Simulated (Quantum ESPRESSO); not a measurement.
# BaMn2P2: magnetism against biaxial strain

Wanted: the trend of the moments of BaMn2P2 with biaxial strain.

Method: PBE; plane waves with GBRV 1.5 PBE potentials, no spin-orbit coupling, in Quantum ESPRESSO 7.5.

## (1) The starting structure

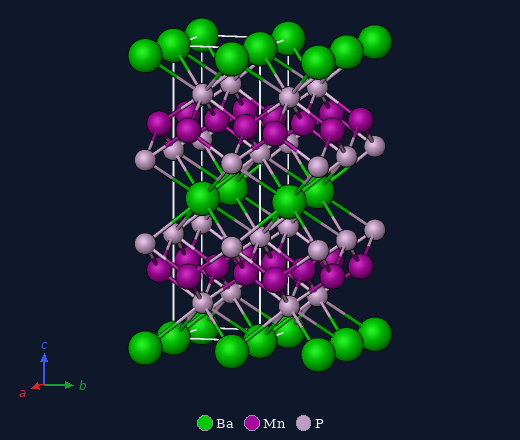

The starting structure, seen slightly off an axis (barium green, manganese purple, phosphorus pink). 2×2×1 cells are drawn. This picture shows the conventional cell, with its axes. Some periodic images of atoms are drawn too.

The cell comes from the Crystallography Open Database.

## (2) Biaxial 0.96, ferro ++

Lengths in the Cartesian xy plane scale by the factor; z is kept. Atoms keep their fractional places. Seeded atoms are those given a starting moment.

Input file pw.in:

```
&CONTROL
  calculation = 'scf'
  prefix = 'pwscf'
  outdir = './tmp'
  pseudo_dir = './pseudo'
  disk_io = 'nowf'
  tprnfor = .true.
  tstress = .true.
/
&SYSTEM
  ibrav = 0
  nat = 5
  ntyp = 3
  ecutwfc = 40
  ecutrho = 280
  nbnd = 38
  occupations = 'smearing'
  smearing = 'fd'
  degauss = 0.00367493
  nspin = 2
  starting_magnetization(1) = 0
  starting_magnetization(2) = 0.2333
  starting_magnetization(3) = 0
/
&ELECTRONS
  conv_thr = 1d-08
  electron_maxstep = 150
  mixing_beta = 0.3
/
ATOMIC_SPECIES
Ba    137.3270 ba_pbe_v1.uspp.F.UPF
Mn     54.9380 mn_pbe_v1.5.uspp.F.UPF
P      30.9738 p_pbe_v1.5.uspp.F.UPF
CELL_PARAMETERS bohr
  -3.6618356953    3.6618356953   12.3408564569
   3.6618356953   -3.6618356953   12.3408564569
   3.6618356953    3.6618356953  -12.3408564569
ATOMIC_POSITIONS crystal
Ba      0.0000000000    0.0000000000    0.0000000000
Mn      0.7500000000    0.2500000000    0.5000000000
Mn      0.2500000000    0.7500000000    0.5000000000
P       0.3570000000    0.3570000000    0.0000000000
P       0.6430000000    0.6430000000    0.0000000000
K_POINTS automatic
10 10 10 0 0 0
```

Command:

```bash
OMP_NUM_THREADS=1 mpirun -n 4 pw.x -nk 4 -in pw.in > pw.out
```

The program printed:

```text
Program PWSCF v.7.5 starts

     Message from routine setup:
     using ibrav=0 with symmetry is DISCOURAGED, use correct ibrav instead

     K-points division:     npool     =       4
     Subspace diagonalization in iterative solution of the eigenvalue problem:

     bravais-lattice index     =            0
     lattice parameter (alat)  =      13.3834  a.u.
     unit-cell volume          =     661.9162 (a.u.)^3
     number of atoms/cell      =            5
     number of atomic types    =            3
     number of electrons       =        50.00
     number of Kohn-Sham states=           38
     kinetic-energy cutoff     =      40.0000  Ry
     charge density cutoff     =     280.0000  Ry
     scf convergence threshold =      1.0E-08
     mixing beta               =       0.3000
     number of iterations used =            8  plain     mixing
     Exchange-correlation=  SLA  PW   PBX  PBC
                           (   1   4   3   4   0   0   0)

     celldm(1)=  13.383378  celldm(2)=   0.000000  celldm(3)=   0.000000
     celldm(4)=   0.000000  celldm(5)=   0.000000  celldm(6)=   0.000000

     crystal axes: (cart. coord. in units of alat)
               a(1) = (  -0.273611   0.273611   0.922103 )
               a(2) = (   0.273611  -0.273611   0.922103 )
               a(3) = (   0.273611   0.273611  -0.922103 )

     reciprocal axes: (cart. coord. in units 2 pi/alat)
               b(1) = (  0.000000  1.827414  0.542239 )
               b(2) = (  1.827414  0.000000  0.542239 )
               b(3) = (  1.827414  1.827414  0.000000 )

     PseudoPot. # 1 for Ba read from file:
     ba_pbe_v1.uspp.F.UPF
     Pseudo is Ultrasoft + core correction, Zval = 10.0

     PseudoPot. # 2 for Mn read from file:
     mn_pbe_v1.5.uspp.F.UPF
     Pseudo is Ultrasoft + core correction, Zval = 15.0

     PseudoPot. # 3 for P  read from file:
     p_pbe_v1.5.uspp.F.UPF
     Pseudo is Ultrasoft + core correction, Zval =  5.0

     atomic species   valence    mass     pseudopotential
     Ba               10.00   137.32700     Ba( 1.00)
     Mn               15.00    54.93800     Mn( 1.00)
     P                 5.00    30.97380     P ( 1.00)

     Starting magnetic structure
     atomic species   magnetization
     Ba              0.000
     Mn              0.233
     P               0.000

     16 Sym. Ops., with inversion, found

   Cartesian axes

     site n.     atom                  positions (alat units)
         1        Ba     tau(   1) = (   0.0000000   0.0000000   0.0000000  )
         2        Mn     tau(   2) = (   0.0000000   0.2736107   0.4610516  )
         3        Mn     tau(   3) = (   0.2736107   0.0000000   0.4610516  )
         4        P      tau(   4) = (   0.0000000  -0.0000000   0.6583817  )
         5        P      tau(   5) = (  -0.0000000  -0.0000000   1.1858247  )

     number of k points=   102  Fermi-Dirac smearing, width (Ry)=  0.0037

     Number of k-points >= 100: set verbosity='high' to print them.

     Dense  grid:    52505 G-vectors     FFT dimensions: (  72,  72,  72)

     Smooth grid:    22589 G-vectors     FFT dimensions: (  54,  54,  54)

     Check: negative core charge=   -0.000026
     Generating pointlists ...
     new r_m :   0.1932 (alat units)  2.5851 (a.u.) for type    1
     new r_m :   0.1392 (alat units)  1.8624 (a.u.) for type    2
     new r_m :   0.1392 (alat units)  1.8624 (a.u.) for type    3

     Initial potential from superposition of free atoms

     starting charge      48.9845, renormalised to      50.0000

     negative rho (up, down):  4.815E-02 4.817E-02
     Starting wfcs are   47 randomized atomic wfcs

     Self-consistent Calculation

     iteration #  1     ecut=    40.00 Ry     beta= 0.30
     Davidson diagonalization with overlap
     ethr =  1.00E-02,  avg # of iterations =  4.3

     negative rho (up, down):  4.612E-02 4.616E-02

     total energy              =    -523.46671931 Ry
     estimated scf accuracy    <       1.91764501 Ry

     total magnetization       =     4.83 Bohr mag/cell
     absolute magnetization    =     5.22 Bohr mag/cell

     iteration #  2     ecut=    40.00 Ry     beta= 0.30
     Davidson diagonalization with overlap
     ethr =  3.84E-03,  avg # of iterations =  2.4

     negative rho (up, down):  4.574E-02 4.581E-02

     total energy              =    -523.52603110 Ry
     estimated scf accuracy    <       3.86403844 Ry

     total magnetization       =     3.93 Bohr mag/cell
     absolute magnetization    =     4.76 Bohr mag/cell

     [... further iterations left out ...]

     iteration # 14     ecut=    40.00 Ry     beta= 0.30
     Davidson diagonalization with overlap
     ethr =  2.18E-10,  avg # of iterations =  3.0

     negative rho (up, down):  4.265E-02 4.253E-02

     total energy              =    -523.99683556 Ry
     estimated scf accuracy    <       0.00000004 Ry

     total magnetization       =     3.89 Bohr mag/cell
     absolute magnetization    =     4.57 Bohr mag/cell

     iteration # 15     ecut=    40.00 Ry     beta= 0.30
     Davidson diagonalization with overlap
     ethr =  8.55E-11,  avg # of iterations =  2.4

     negative rho (up, down):  4.265E-02 4.253E-02

     Magnetic moment per site  (integrated on atomic sphere of radius R)
     atom   1 (R=0.193)  charge=  7.8119  magn= -0.0185
     atom   2 (R=0.139)  charge= 13.0480  magn=  1.9634
     atom   3 (R=0.139)  charge= 13.0480  magn=  1.9634
     atom   4 (R=0.139)  charge=  2.9292  magn= -0.0952
     atom   5 (R=0.139)  charge=  2.9292  magn= -0.0952

     End of self-consistent calculation

     Number of k-points >= 100: set verbosity='high' to print the bands.

     the Fermi energy is    11.3119 ev

!    total energy              =    -523.99683569 Ry
     estimated scf accuracy    <          6.7E-09 Ry
     smearing contrib. (-TS)   =      -0.00238602 Ry
     internal energy E=F+TS    =    -523.99444967 Ry

     The total energy is F=E-TS. E is the sum of the following terms:
     one-electron contribution =    -367.09986067 Ry
     hartree contribution      =     203.98976075 Ry
     xc contribution           =     -92.76432820 Ry
     ewald contribution        =    -268.12002156 Ry

     total magnetization       =     3.89 Bohr mag/cell
     absolute magnetization    =     4.57 Bohr mag/cell

     convergence has been achieved in  15 iterations

     negative rho (up, down):  4.265E-02 4.253E-02

     Forces acting on atoms (cartesian axes, Ry/au):

     atom    1 type  1   force =    -0.00000000   -0.00000000   -0.00000000
     atom    2 type  2   force =     0.00000000    0.00000000    0.00000000
     atom    3 type  2   force =    -0.00000000   -0.00000000   -0.00000000
     atom    4 type  3   force =    -0.00000000   -0.00000000   -0.05454512
     atom    5 type  3   force =     0.00000000    0.00000000    0.05454512

     Total force =     0.077138     Total SCF correction =     0.000071

     Computing stress (Cartesian axis) and pressure

     negative rho (up, down):  4.265E-02 4.253E-02
          total   stress  (Ry/bohr**3)                   (kbar)     P=      -61.82
  -0.00044271  -0.00000000  -0.00000000          -65.13       -0.00       -0.00
  -0.00000000  -0.00044271  -0.00000000           -0.00      -65.13       -0.00
  -0.00000000  -0.00000000  -0.00037528           -0.00       -0.00      -55.21

=------------------------------------------------------------------------------=
   JOB DONE.
=------------------------------------------------------------------------------=
```

The job ended after 7.5 min (4 MPI ranks of Arm Neoverse V1, shared host; peak memory 1.1 GiB).

Spin moment in the atom's sphere by atom:

```
atom  spin moment in the atom's sphere (μB)
 Ba1                                  -0.02
 Mn2                                   1.96
 Mn3                                   1.96
  P4                                  -0.10
  P5                                  -0.10
```

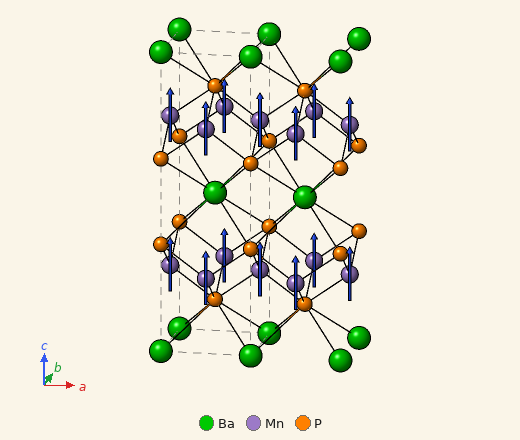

Spin moment in the atom's sphere as arrows, the longest 1.96 μB. Up and down stand for the sign. Arrows give size and sign along the axis of quantisation, drawn up and down the page. 2×1×1 conventional cells are drawn. Some periodic images of atoms are drawn too.

Read from the output:

* smearing term TS: 0.03246 eV
* pressure: -6.182 GPa
* magnetization: 3.887 μB
* absolute magnetization: 4.571 μB
* final state: ferromagnetic

## (3) Biaxial 0.96, antiferro +-

Changes to pw.in since step 2:

```diff
@@ -12,6 +12,6 @@
   nat = 5
-  ntyp = 3
+  ntyp = 4
   ecutwfc = 40
   ecutrho = 280
-  nbnd = 38
+  nbnd = 34
   occupations = 'smearing'
@@ -22,3 +22,4 @@
   starting_magnetization(2) = 0.2333
-  starting_magnetization(3) = 0
+  starting_magnetization(3) = -0.2333
+  starting_magnetization(4) = 0
 /
@@ -31,3 +32,4 @@
 Ba    137.3270 ba_pbe_v1.uspp.F.UPF
-Mn     54.9380 mn_pbe_v1.5.uspp.F.UPF
+Mn1    54.9380 mn_pbe_v1.5.uspp.F.UPF
+Mn2    54.9380 mn_pbe_v1.5.uspp.F.UPF
 P      30.9738 p_pbe_v1.5.uspp.F.UPF
@@ -39,4 +41,4 @@
 Ba      0.0000000000    0.0000000000    0.0000000000
-Mn      0.7500000000    0.2500000000    0.5000000000
-Mn      0.2500000000    0.7500000000    0.5000000000
+Mn1     0.7500000000    0.2500000000    0.5000000000
+Mn2     0.2500000000    0.7500000000    0.5000000000
 P       0.3570000000    0.3570000000    0.0000000000
```

The program printed:

```text
     [... lines left out ...]
Program PWSCF v.7.5 starts
     [... lines left out ...]
     number of atoms/cell      =            5
     [... lines left out ...]
     number of electrons       =        50.00
     number of Kohn-Sham states=           34
     kinetic-energy cutoff     =      40.0000  Ry
     charge density cutoff     =     280.0000  Ry
     scf convergence threshold =      1.0E-08
     [... lines left out ...]
      8 Sym. Ops. (no inversion) found
     [... lines left out ...]
     number of k points=   102  Fermi-Dirac smearing, width (Ry)=  0.0037
     [... lines left out ...]
     iteration # 15     ecut=    40.00 Ry     beta= 0.30
     [... lines left out ...]
     Magnetic moment per site  (integrated on atomic sphere of radius R)
     atom   1 (R=0.193)  charge=  7.8024  magn= -0.0000
     atom   2 (R=0.139)  charge= 13.0369  magn=  2.9736
     atom   3 (R=0.139)  charge= 13.0368  magn= -2.9736
     atom   4 (R=0.139)  charge=  2.9704  magn=  0.0000
     atom   5 (R=0.139)  charge=  2.9704  magn=  0.0000
     [... lines left out ...]
     the Fermi energy is    11.5471 ev
!    total energy              =    -524.02130797 Ry
     estimated scf accuracy    <          8.6E-09 Ry
     smearing contrib. (-TS)   =      -0.00077571 Ry
     [... lines left out ...]
     total magnetization       =    -0.00 Bohr mag/cell
     absolute magnetization    =     6.86 Bohr mag/cell
     convergence has been achieved in  15 iterations
     [... lines left out ...]
     Total force =     0.033989     Total SCF correction =     0.000031
     [... lines left out ...]
          total   stress  (Ry/bohr**3)                   (kbar)     P=        9.74
     [... lines left out ...]
```

The job ended after 6.8 min (4 MPI ranks; peak memory 1.1 GiB; 27 min of CPU time).

Spin moment in the atom's sphere by atom:

```
atom  spin moment in the atom's sphere (μB)
 Ba1                                   0.00
 Mn2                                   2.97
 Mn3                                  -2.97
  P4                                   0.00
  P5                                   0.00
```

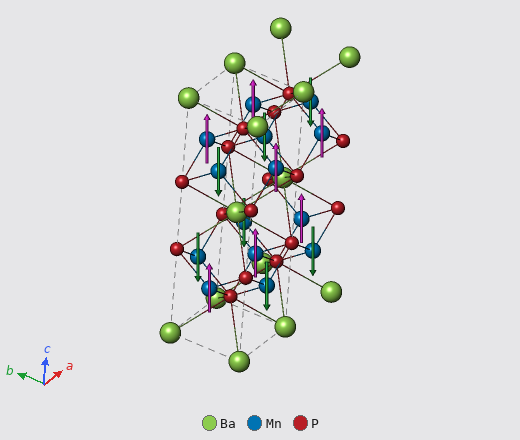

Spin moment in the atom's sphere as arrows, the longest 2.97 μB. Up and down stand for the sign. Arrows give size and sign along the axis of quantisation, drawn up and down the page. The two directions have two colours. 2×1×1 conventional cells are drawn. Some periodic images of atoms are drawn too.

This step gave:

```yaml
smearing_term_ts: 0.01055 eV
pressure: 0.9744 GPa
magnetization: 0 μB
absolute_magnetization: 6.859 μB
final_state: antiferromagnetic
```

## (4) Biaxial 0.96, no spin polarisation

Input file pw.in:

```
&CONTROL
  calculation = 'scf'
  prefix = 'pwscf'
  outdir = './tmp'
  pseudo_dir = './pseudo'
  disk_io = 'nowf'
  tprnfor = .true.
  tstress = .true.
/
&SYSTEM
  ibrav = 0
  nat = 5
  ntyp = 3
  ecutwfc = 40
  ecutrho = 280
  nbnd = 34
  occupations = 'smearing'
  smearing = 'fd'
  degauss = 0.00367493
/
&ELECTRONS
  conv_thr = 1d-08
  electron_maxstep = 150
  mixing_beta = 0.3
/
ATOMIC_SPECIES
Ba    137.3270 ba_pbe_v1.uspp.F.UPF
Mn     54.9380 mn_pbe_v1.5.uspp.F.UPF
P      30.9738 p_pbe_v1.5.uspp.F.UPF
CELL_PARAMETERS bohr
  -3.6618356953    3.6618356953   12.3408564569
   3.6618356953   -3.6618356953   12.3408564569
   3.6618356953    3.6618356953  -12.3408564569
ATOMIC_POSITIONS crystal
Ba      0.0000000000    0.0000000000    0.0000000000
Mn      0.7500000000    0.2500000000    0.5000000000
Mn      0.2500000000    0.7500000000    0.5000000000
P       0.3570000000    0.3570000000    0.0000000000
P       0.6430000000    0.6430000000    0.0000000000
K_POINTS automatic
10 10 10 0 0 0
```

The program printed:

```text
     [... lines left out ...]
Program PWSCF v.7.5 starts
     [... lines left out ...]
     number of atoms/cell      =            5
     [... lines left out ...]
     number of electrons       =        50.00
     number of Kohn-Sham states=           34
     kinetic-energy cutoff     =      40.0000  Ry
     charge density cutoff     =     280.0000  Ry
     scf convergence threshold =      1.0E-08
     [... lines left out ...]
     16 Sym. Ops., with inversion, found
     [... lines left out ...]
     number of k points=   102  Fermi-Dirac smearing, width (Ry)=  0.0037
     [... lines left out ...]
     iteration # 13     ecut=    40.00 Ry     beta= 0.30
     [... lines left out ...]
     the Fermi energy is    11.1742 ev
!    total energy              =    -523.95448995 Ry
     estimated scf accuracy    <          1.9E-09 Ry
     smearing contrib. (-TS)   =      -0.00476177 Ry
     [... lines left out ...]
     convergence has been achieved in  13 iterations
     [... lines left out ...]
     Total force =     0.123571     Total SCF correction =     0.000002
     [... lines left out ...]
          total   stress  (Ry/bohr**3)                   (kbar)     P=      -99.05
     [... lines left out ...]
```

Elapsed: 3.3 min, on 4 MPI ranks; peak memory 0.74 GiB.

This step gave:

- smearing term TS: 0.06479 eV
- pressure: -9.905 GPa
- final state: non-magnetic (no spin polarisation)

## (5) Biaxial 1.02, no spin polarisation

Changes to pw.in since step 4:

```diff
@@ -30,5 +30,5 @@
 CELL_PARAMETERS bohr
-  -3.6618356953    3.6618356953   12.3408564569
-   3.6618356953   -3.6618356953   12.3408564569
-   3.6618356953    3.6618356953  -12.3408564569
+  -3.8907004262    3.8907004262   12.3408564569
+   3.8907004262   -3.8907004262   12.3408564569
+   3.8907004262    3.8907004262  -12.3408564569
 ATOMIC_POSITIONS crystal
```

The program printed:

```text
     [... lines left out ...]
Program PWSCF v.7.5 starts
     [... lines left out ...]
     number of atoms/cell      =            5
     [... lines left out ...]
     number of electrons       =        50.00
     number of Kohn-Sham states=           34
     kinetic-energy cutoff     =      40.0000  Ry
     charge density cutoff     =     280.0000  Ry
     scf convergence threshold =      1.0E-08
     [... lines left out ...]
     16 Sym. Ops., with inversion, found
     [... lines left out ...]
     number of k points=   102  Fermi-Dirac smearing, width (Ry)=  0.0037
     [... lines left out ...]
     iteration #  8     ecut=    40.00 Ry     beta= 0.30
     [... lines left out ...]
[key lines of the parts left out:]
total energy              =    -523.87115809 Ry
```

Elapsed: 1.9 min, on 4 MPI ranks; peak memory 0.72 GiB.

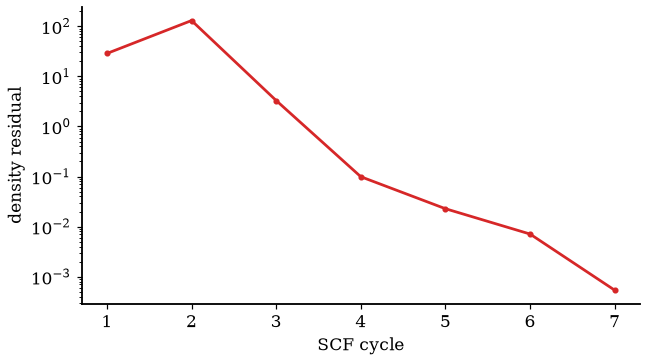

Residual by cycle in this run.

The run was cut off at its time limit.

After 7 cycles the residual stands at 5.4e-4.

## (6) Trends

The runs not shown differ from these in the moved quantity alone.

States, by row:

```
biaxial       ferro ++       antiferro +-  no spin polarisation
   0.96  ferromagnetic  antiferromagnetic          non-magnetic
   0.98  ferromagnetic  antiferromagnetic          non-magnetic
      1  ferromagnetic  antiferromagnetic                     -
   1.02              -                  -                     -
   1.04              -                  -                     -
```

Largest site moment against biaxial:

```
biaxial (factor)  ferro ++ (μB)  antiferro +- (μB)
          0.9600           1.96               2.97
          0.9800           2.10               3.16
          1.0000           2.76               3.32
          1.0200              -                  -
          1.0400              -                  -
```

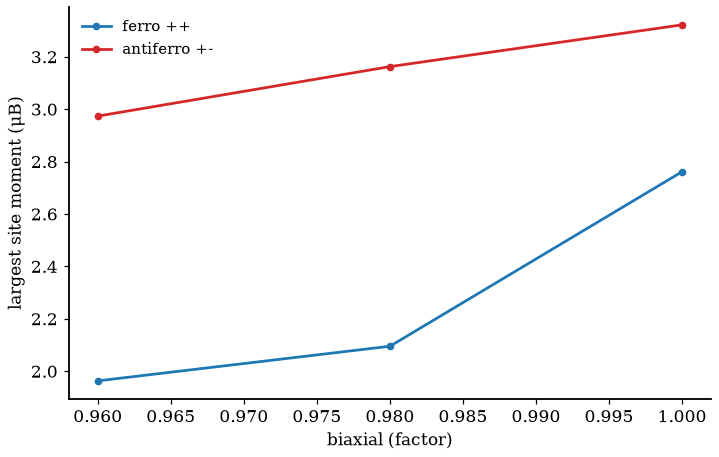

Largest site moment against biaxial.

Table of energy less that of the parallel start by biaxial; values in meV a seeded atom:

```
biaxial (factor)  antiferro +-  no spin polarisation
          0.9600          -166                   288
          0.9800          -277                   335
          1.0000          -382                     -
          1.0200             -                     -
          1.0400             -                     -
```

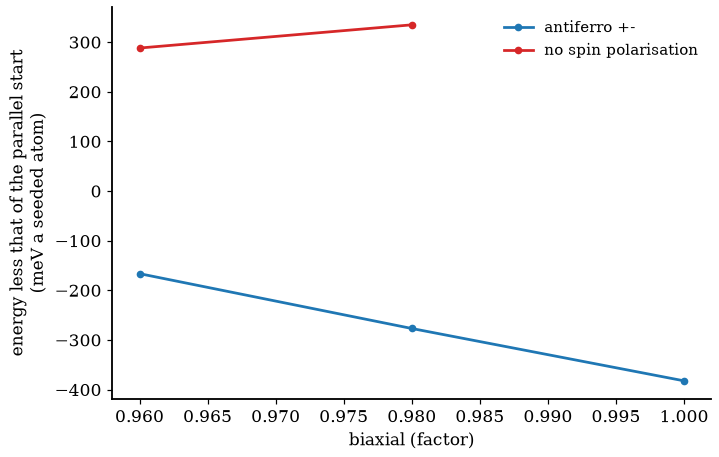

Energy less that of the parallel start against biaxial.

Energy over the lowest against biaxial; values in meV an atom:

```
biaxial (factor)  ferro ++  antiferro +-  no spin polarisation
          0.9600      69.2          2.58                   184
          0.9800       111             0                   245
          1.0000       165          12.0                     -
          1.0200         -             -                     -
          1.0400         -             -                     -
```

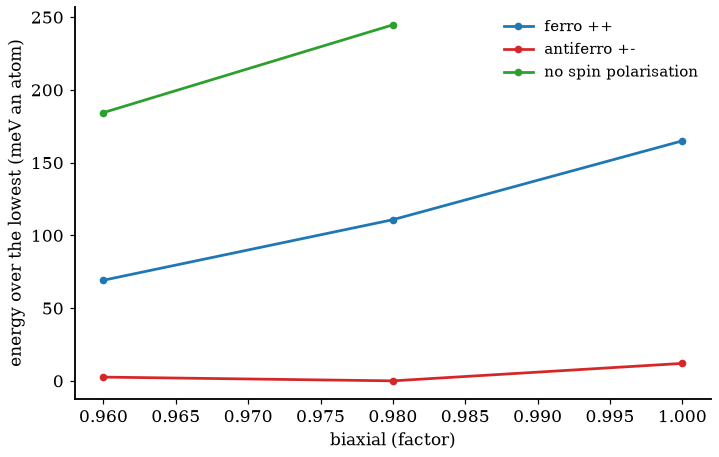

Energy over the lowest against biaxial.

## (7) Outcome

```json
{
  "moment, parallel start": "1.96 to 2.76 μB",
  "states met from these starts": "antiferromagnetic and ferromagnetic"
}
```

What this shows: The moment of the parallel start goes from 1.96 μB at 0.96 to 2.76 μB at 1. The net moment of the cell goes from 3.89 to 5.70 μB. The radius of the spheres follows the nearest distance, so part of the change of the site moments is the spheres'. The largest moment of the start antiferro +- lies between 2.97 and 3.32 μB. Dashes mark runs that did not finish or were not started for lack of time. The start antiferro +- lies under the parallel one at every finished point, by 166 to 382 meV a seeded atom.

[Logs and program files are shortened in this print: banners, set-up blocks, solver, clock and traceback lines can be left out without a mark of their own.]

[Logs are printed without paths, hosts, clocks, repeated set-up lines and the standing remarks that a program may print on its own settings, such as how far it seeks lower states.]

[Hosts, paths, dates, database ids (printed as entryN), source tags and the programs' standing remarks are cut or masked in the printed files.]

[Where a cell is said to come from a database of computed structures, the database is the Materials Project.]
